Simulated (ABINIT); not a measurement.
# PbI₂: zone-centre modes as displacements

PbI₂ in the trigonal space group P3̄m1, with a = 4.471 Å and c = 6.784 Å. The arrows show how the atoms move in three of the vibrations at the zone centre; half a period later all arrows turn round. Modes computed with LDA in ABINIT (a plane-wave cutoff of 844 eV and 6 × 6 × 4 k-points), at the computed lattice constants.

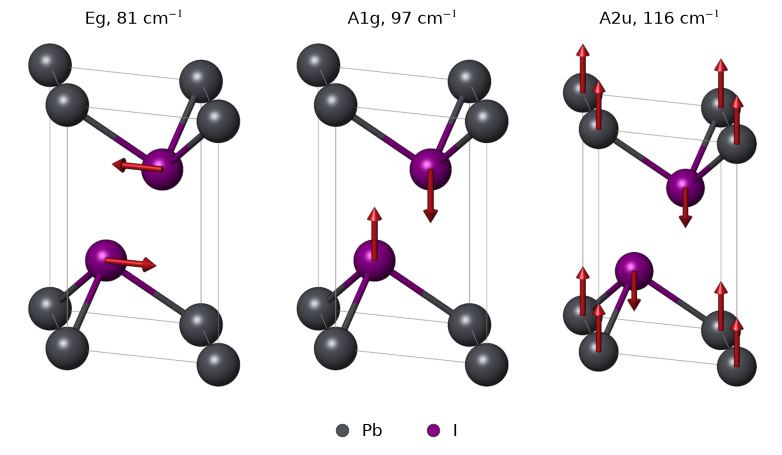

- The Eg mode at 81 cm⁻¹ is twofold, so the motion can also point elsewhere; in it the Pb atom stays at rest and the I atoms move.
- The A1g mode at 97 cm⁻¹: the Pb atom stays at rest and the I atoms move.
- The A2u mode at 116 cm⁻¹: Pb has 55 % of the kinetic energy.

Wall times in the study that this comes from, which may hold more runs than are used here (ABINIT, LDA, PbI2, 3 atoms, k-mesh 6×6×4, cutoff 31 Ha), on shared hosts:

| run | hardware | wall time |
| --- | --- | --- |
| single point | 8 MPI ranks of Arm Neoverse V1 | 19 s |
| zone-centre linear response | 8 MPI ranks of Arm Neoverse V1 | 4.8 min |
| zone-centre analysis | 1 thread of Arm Neoverse V1 | 0.5 s |

Each time is that of one step. Some steps read the files of earlier runs, which need not all be listed here.
